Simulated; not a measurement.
# The substitutional impurity Rb_Al in AlN (F-43m) at charge +1, part 2 of 2

Wanted: the geometry of Rb_Al at charge +1 in AlN (F-43m), and the states that it brings. We take a cell of 54 host atoms with 1 Al taken out and 1 Rb put in.

Plane-wave PAW DFT, r2SCAN; relaxation and single points of a defect supercell at fixed charge in a uniform background.

So far: Set-up; Relaxation, r2SCAN.

## 2. Relaxation, r2SCAN (continued)

Level of this step: plane-wave PAW DFT, r2SCAN; relaxation of all atoms of a defect supercell at fixed charge in a uniform background; PAW set soft_1.

Relaxation path:

```
step  energy less that of the first step (eV)  largest force component (eV/Å)
   1                                   0.0000                          4.6847
   2                                  -5.1716                          2.5485
   3                                  -7.1619                          0.5595
   4                                  -7.1494                          1.0171
   5                                  -7.2945                          0.0688
   6                                  -7.2963                          0.0596
   7                                  -7.2953                          0.0955
   8                                  -7.2973                          0.0220
   9                                  -7.2979                          0.0353
  10                                  -7.2967                          0.1255
  11                                  -7.2999                          0.0563
  12                                  -7.3019                          0.0753
  13                                  -7.3006                          0.1488
  14                                  -7.3050                          0.0559
  15                                  -7.3060                          0.0467
  16                                  -7.3071                          0.0217
  17                                  -7.3071                          0.0148
```

Relaxation steps 4, 7, 10, 13 were tried and not accepted.

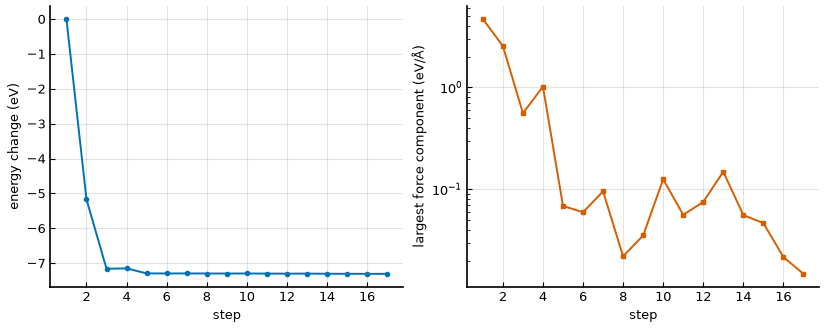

Energy and largest force along the relaxation.

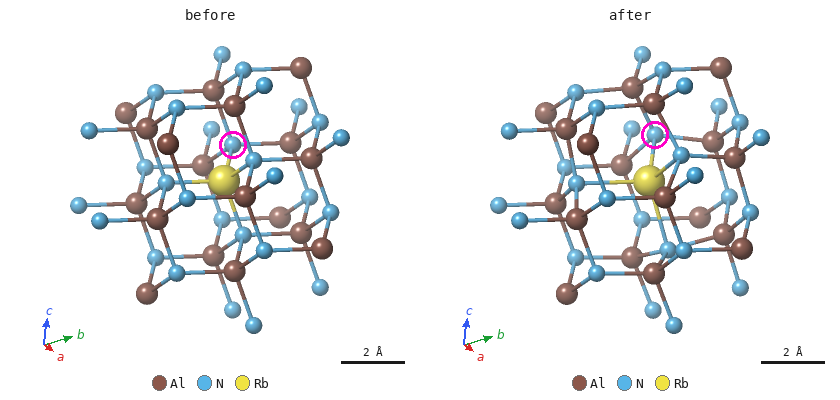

Before and after: the atoms that start within 5 Å of the centre. N18, which moves most, is ringed if it is among them.

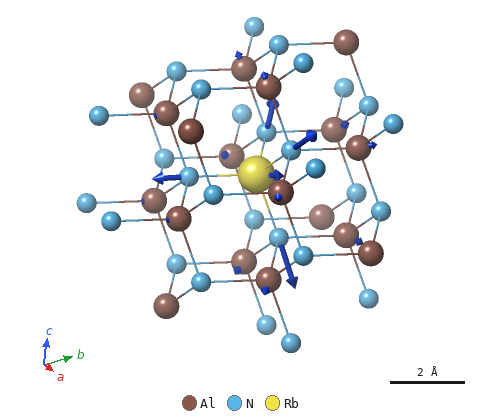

Displacements in the relaxation from the typed sites near the centre, exaggerated, the mean shift taken out; the longest in the cell stands for 0.51 Å.

The atoms that moved most (Å, from the sites as typed, ahead of the random displacement, the mean shift of all atoms taken out):

```
atom      dx      dy      dz  length
 N18   0.301  -0.280  -0.295   0.506
 N34  -0.303  -0.273   0.291   0.501
 N36   0.271   0.275   0.269   0.470
 N30  -0.192   0.193  -0.179   0.326
Rb35   0.079  -0.140   0.077   0.178
Al51  -0.077   0.041   0.053   0.102
Al21   0.012  -0.070   0.073   0.102
 Al5   0.073  -0.069   0.012   0.101
```

The largest force component ends at 0.0148 eV/Å, within the tolerance of 0.02 eV/Å. The energy fell by 7.31 eV, counted from the randomly displaced start.

Neighbours of Rb35 at the end:

```
atom  distance (Å)
 N34         2.320
 N18         2.322
 N36         2.361
 N30         2.389
 Al5         3.036
Al21         3.039
Al23         3.074
Al17         3.141
Al33         3.146
Al13         3.186
Al51         3.191
```

## 3. Single point

Defect states can disperse in a cell of this size, so the energy is taken again at a 2×2×2 shifted mesh, on the relaxed structure. This run also reports how far each state near the gap is spread, and the spin density at the nuclei.

The sampling is now a 2×2×2 shifted mesh.

File qp1_M1.point/input.yaml:

```yaml
crystal:
  checkpoint: "../qp1_M1.relax.run"
  host: checkpoint
total_charge: 1
basis:
  ecutwfc: 500
  xc_grid: 2
hamiltonian:
  xc: r2scan
  pseudopotentials: { kind: paw, paw: { folder: soft_1 } }
kpoints:
  mp_grid: { grid: [2, 2, 2], shift: [0.5, 0.5, 0.5] }
magnetization:
  spin_polarized: true
  initial_magnetization: 1
  spin_locking: { lock_magnetization: hard }
scf:
  occupations: { method: fermi_dirac, width: 0.01 }
  max_iter: 80
output:
  forces: true
  eigenvalues: true
  charged_corrections:
    epsilon: 4.64
    static_epsilon: 8.51
    defect_position: [0.333333, 0.666667, 0.666667]
  eigenstates: { localisation: true }
  populations: true
  efg: {}
checkpoint:
  read: "../qp1_M1.relax.run"
  write: "../qp1_M1.point.run"
  compress: false
  write_wavefunctions: false
  write_every: 100000
```

The run is started by

```
dft run input.yaml --threads 4 --pin off --max-ram 7536MiB --backend cpu --events-out ev --progress --plain --runs-dir out
```

Numbers of over 12 decimals in the logs are rounded to 6 here.

What it wrote:

```text
[...]
crystal.checkpoint: the structure is that of <dir>, a `relax` run, at its step 17: its result, under r2scan at a charge of 1 e; 54 atoms read, 0 with a starting moment; crystal.structure_sha256 for this input is
Rb: output.efg is read without spin–orbit coupling, which moves field gradients at and beside such atoms by some per cent and up to a factor of two; PAW files take it under magnetization.noncollinear and magnetization.spin_orbit
[...]
Crystal: 54 atoms, lattice volume = 563.102 Å³
Basis set: ecut = 500 eV, 14331 PW (Γ), exchange–correlation on 144×144×144 points (8 copies of the dense FFT grid, shifted against one another)
Bands: 165, of which v1, the nominal top of the filled ones, is band 111 counted from 1 (110 counted from 0)
Symmetry: 1 space group operations
[...]
k-points: 4 of 8 (time reversal used)
[...]
Stability of the state it starts from, as read at its close in the collinear treatment: not read, because the mixer in use, unlike msr1, does not test its closes by its own steps (another_mixer); its run was given moments
Starting moments: Σ|m| = 1 μB on 54 of 54 sites; this step starts from the density that it was given
[...]
SCF iter  11: F=-27802.478901 eV  HF=-27802.478901 eV  |F-HF|=1.09e-8  |Δ(HF+E_count)|=   4.54e-8  Δρ=1.79e-6 (↑1.77e-6 ↓1.79e-6)  dr2=4.05e-8  dr2_τ=5.82e-10  dr2_m=1.55e-9  M=1.000 μB ∫|m|=2.974 μB  ethr=4.52e-11  ⟨swp⟩=9.4  Hψ=5460  notcnv=0
SCF 1 converged in 11 iterations: F = -27802.478901 eV  dr2 = 4.05e-8
[...]
this state was not tested for a lower state beside it, because the mixer in use, unlike msr1, does not test its closes by its own steps (another_mixer; see scf.mixing.algorithm and scf.lower_state_search)
SCF converged after 11 iterations
Magnetization: 1.0000 μB (111.0000 up, 110.0000 down)
Absolute magnetization: 2.9776 μB (∫|ρ↑−ρ↓|, with the PAW one-centre terms)
[...]
Per-site moments (μB) at R_I (Å): [(3.799062420549774e-5, 0.778506), (0.000226616, 0.778787), (-1.6040006577226884e-5, 0.778787), [... 51 left out ...]
Free energy (F): -27802.478901 eV
[...]
Internal energy: -27802.478901 eV  (E = F + TS)
E sigma→0 (E₀):  -27802.478901 eV
Fermi energy:    8.432982 (↑ 8.452647, ↓ 8.432982) eV
[...]
--- Forces (eV/Å), atoms counted from 1 ---
  atom   1  Al     0.02666029     0.05081868     0.05174983
  atom   2  N     -0.03320070    -0.04557125    -0.03729542
  [... 15 atoms left out ...]
  atom  18  N     -0.12408578    -0.03590851    -0.01709677
  [... 6 atoms left out ...]
  atom  25  Al     0.01076560     0.04053264     0.05042299
  [... 3 atoms left out ...]
  atom  29  Al     0.05119766     0.07155115     0.05631136
  atom  30  N     -0.00487356    -0.14824172    -0.09671754
  atom  31  Al     0.00328056     0.00606392     0.09769819
  [... 2 atoms left out ...]
  atom  34  N      0.03277650    -0.06975071    -0.10689379
  atom  35  Rb     0.05160772     0.12028127     0.19341879
  atom  36  N     -0.06647167    -0.10698965    -0.11001983
  [... 10 atoms left out ...]
  atom  47  Al     0.03993676     0.04989292     0.03622919
  [... 5 atoms left out ...]
  atom  53  Al     0.09259764     0.00636557     0.01444844
  [... 1 atom left out ...]
  max |Σ_I F_I| component: 4.09e-2 eV/Å
--- PAW observables at the nuclei: V_zz in 10²¹ V/m², potentials from the cell's mean, atoms counted from 1 ---
  [... 34 lines on atoms farther from the defect left out ...]
  atom  18  N  V_zz =    +7.308261   η = 0.0261   by run symmetry: allowed
            electrostatic potential = -516.445097 V   contact ρ = 1413.919541 e/Å³   contact ρ_s (e/Å³): all electrons +0.745730, valence +1.533264
  [... 12 lines on atoms farther from the defect left out ...]
  atom  25  Al V_zz =    -1.553539   η = 0.5940   by run symmetry: allowed
[...]
atom  29  Al V_zz =    -1.427852   η = 0.5527   by run symmetry: allowed
[...]
atom  30  N  V_zz =    -0.682492   η = 0.1904   by run symmetry: allowed
[...]
atom  31  Al V_zz =    +1.377602   η = 0.9907   by run symmetry: allowed
[...]
atom  34  N  V_zz =    +8.268805   η = 0.0148   by run symmetry: allowed
[...]
atom  35  Rb V_zz =    -5.436022   η = 0.5599   by run symmetry: allowed
[...]
atom  36  N  V_zz =    +7.337797   η = 0.0099   by run symmetry: allowed
[...]
atom  47  Al V_zz =    -1.622893   η = 0.5117   by run symmetry: allowed
[...]
atom  53  Al V_zz =    -1.420097   η = 0.9933   by run symmetry: allowed
[...]
--- Charged-cell corrections in eV (Makov–Payne, q = +1.000 e, ε = 4.640 of the electrons, 8.510 with the ions) ---
[...]
E_corr1          = +0.542727  (monopole, q²α_M/2εL)
  F Makov-Payne    = n/a  (the rows are of the electrons' constant alone; dft place-levels tells what screens the charge)
[...]
--- Band table (eV; the first three rows and the last of 8) ---
[...]
[... further k-points left out ...]
--- Löwdin populations: 54 sites ---
  site symbol       q [e]    m [muB]
     0     Al      1.8717     0.0004
     1      N      6.0372     0.0003
  [... 15 atoms left out ...]
    17      N      5.8398     0.7437
  [... 6 atoms left out ...]
    24     Al      1.8993    -0.0027
  [... 3 atoms left out ...]
    28     Al      1.9024    -0.0072
    29      N      6.0838     0.1545
    30     Al      1.8956    -0.0193
  [... 2 atoms left out ...]
    33      N      5.8108    -0.7877
    34     Rb      7.8301     0.0351
    35      N      5.8374     0.7421
  [... 10 atoms left out ...]
    46     Al      1.8998    -0.0072
  [... 5 atoms left out ...]
    52     Al      1.8957    -0.0187
  [... 1 atom left out ...]
  spilling = 0.008052 (of n_electrons = 221.000000)
```

The job ended after 93 s (4 threads of Arm Neoverse V2, shared host; peak memory 3 GiB; 6 min of CPU time).

Under r2SCAN at a 2×2×2 shifted mesh the largest force component on this structure is 0.19 eV/Å, so it isn't at rest in these settings.

States next to the filling edge at the first k-point, on the run's own zero (eigenstates.tsv). The participation number counts the atoms that a state is spread over, of 54; bands count from 0.

```
spin  band  energy (eV)  occupation  participation  largest share on  share
down   104        6.672        1.00           20.0               N50   0.15
down   105        6.723        1.00           23.2               N32   0.10
down   106        6.753        1.00           24.7               N54   0.08
down   107        6.838        1.00           28.8               N24   0.08
down   108        6.871        1.00           25.6               N30   0.11
down   109        8.023        1.00            4.1               N30   0.47
down   110        8.771        0.00            5.3               N36   0.37
down   111        9.073        0.00            4.2               N18   0.42
down   112       12.050        0.00           47.6              Al15   0.04
down   113       12.191        0.00           45.7              Al15   0.04
down   114       12.221        0.00           45.2              Al15   0.04
  up   105        6.649        1.00           22.3               N30   0.11
  up   106        6.696        1.00           21.7               N20   0.11
  up   107        6.778        1.00           31.2               N44   0.06
  up   108        6.825        1.00           27.8               N30   0.08
  up   109        6.920        1.00           11.5               N36   0.20
  up   110        7.799        1.00            3.1               N30   0.55
  up   111        8.983        0.00            2.6               N34   0.61
  up   112       12.025        0.00           48.0              Al15   0.03
  up   113       12.191        0.00           45.9              Al15   0.04
  up   114       12.210        0.00           45.4              Al15   0.04
  up   115       12.278        0.00           51.0                N4   0.03
```

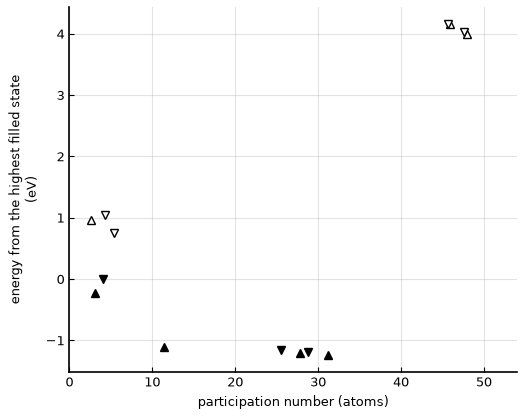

States next to the filling edge at the first k-point: energy against spread. Filled marks are occupied, open marks empty; triangles up and down are the spins.

Under r2SCAN at the first k-point of a 2×2×2 shifted mesh, the highest filled state is spin down, spread over 4 of 54 atoms, and the lowest empty one, 0.75 eV above it, is spin down, spread over 5 of 54 atoms.

Löwdin populations of the atoms near the centre, and their excess over far atoms of the same element, which can also hold differences between inequivalent host sites (the log counts sites from 0):

```
atom  distance from the centre (Å)  electrons  excess
Rb35                          0.18      7.830       -
 N30                          2.22      6.084   0.047
 N36                          2.36      5.837  -0.200
 N18                          2.39      5.840  -0.197
 N34                          2.40      5.811  -0.226
Al25                          3.11      1.899   0.030
Al29                          3.12      1.902   0.034
Al47                          3.12      1.900   0.031
```

The largest moments in the atoms' spheres: N34 -0.55, N18 0.52, N36 0.52, N30 0.10, N54 0.07, N42 0.06 μB.

From the caveats of place-levels on the r2SCAN run of this state at a 2×2×2 shifted mesh, each cut to its opening words:

- charge +1 (1 μB): its alignment with the host at atomic sites is doubtful: the mean over the far sites moves by +0.1297 eV from their farther parts to their nearer, more than [...]
- charge +1 (1 μB): flagged: stability check not made

## 4. Outcome

```yaml
charge: +1
total_moment: 1.00 μB, locked in the input
energy_over_the_lowest_state_of_this_charge_uncorrected: 0.11 eV
energy_gained_in_the_first_finished_relaxation_of_this_state_as_set_up: 7.31 eV, from the randomly displaced start
largest_displacement_from_the_ideal_sites: 0.51 Å
neighbours_of_rb35: N 2.32, N 2.32, N 2.36, N 2.39, Al 3.04, Al 3.04, Al 3.07 Å
correction_by_place_levels_image_charge_and_alignment_r2scan: 0.52 eV
move_of_rb35_off_its_site: 0.18 Å
highest_filled_state_at_the_first_k_point: spin down, spread over 4 of 54 atoms
lowest_empty_state_at_the_first_k_point: 0.75 eV above it, spin down, spread over 5 of 54 atoms
largest_moment_in_an_atom_s_sphere: -0.55 μB on N34; 2 others come within a tenth of that
```

In words: At charge +1 the cell relaxes by 7.31 eV from its start (a figure that depends in part on that start) in its first finished relaxation; after the last one (r2SCAN) atoms stand up to 0.51 Å from the ideal sites; at the first k-point the highest filled state is spread over 4 of 54 atoms and the lowest empty one lies 0.75 eV above it. place-levels (r2SCAN) holds charge +1 at 3 μB (lowest) and 1 μB (0.11 eV over the lowest), and puts (+1/0) at 1.38 eV above the valence top, with a gap of 3.92 eV. Another run of this charge, with another spin or start, lies 0.11 eV lower under r2SCAN at a 2×2×2 shifted mesh, a margin that sampling or further relaxation can turn. The energy fell by 7.307 eV from the randomly displaced start; against the sites as typed, N18 ends farthest off, by 0.51 Å, once the mean shift is taken out. What this leaves open: r2SCAN makes the gap too small and tends to spread out bound carriers; force components of up to 0.19 eV/Å remain in a run at the final settings.

[Logs are printed without paths, hosts, clocks, repeated set-up lines and the standing remarks that a program may print on its own settings, such as how far it seeks lower states.]

[Hosts, paths, dates, database ids (printed as entryN), source tags and the programs' standing remarks are cut or masked in the printed files.]

[A defect's name tells the site on which it was built; relaxed atoms can leave that site.]

[For some hosts the program warned that the k-mesh of the response run may be too coarse for force constants and the static dielectric constant; such warnings are not shown here.]
